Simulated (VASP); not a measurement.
# Electronic density of states of MgI₂

MgI₂, trigonal, space group P3̄m1 (No. 164), a = 4.123 Å and c = 6.964 Å. An AM05 calculation by VASP (9 × 9 × 5 k-points). The curves are smoothed (Gaussian, σ = 0.1 eV). Projections count the spheres around the atoms, so they don't add up to the total; percentages are shares of the projected part. Zero is the top of the valence band.

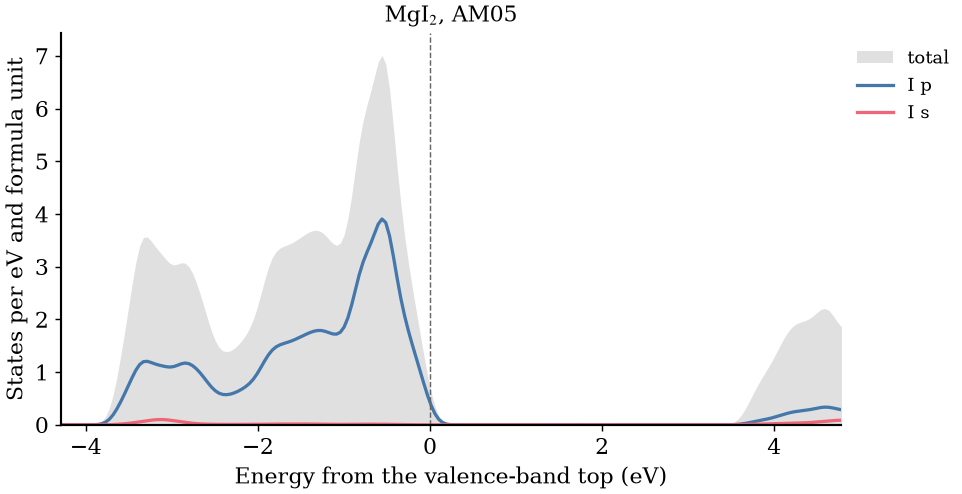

## Questions

1. Where in the plot is the highest peak of filled states, and what makes it?
2. What are the highest filled states made of?
3. Read off the gap.

## Answers

1. Near −0.6 eV; nearly all I p (98 %).
2. Almost purely I p (98 %), counted over the uppermost 1 eV.
3. About 3.6 eV.

AM05 as a rule gives too small a gap. The run has no spin–orbit coupling, which matters for I.

Run time: 46 s on 1 MPI rank of AMD EPYC 7R43 (Zen 3), shared host (VASP, SCF and DOS, AM05+D4, MgI2, 3 atoms, k-mesh 9×9×5, cutoff 400 eV).
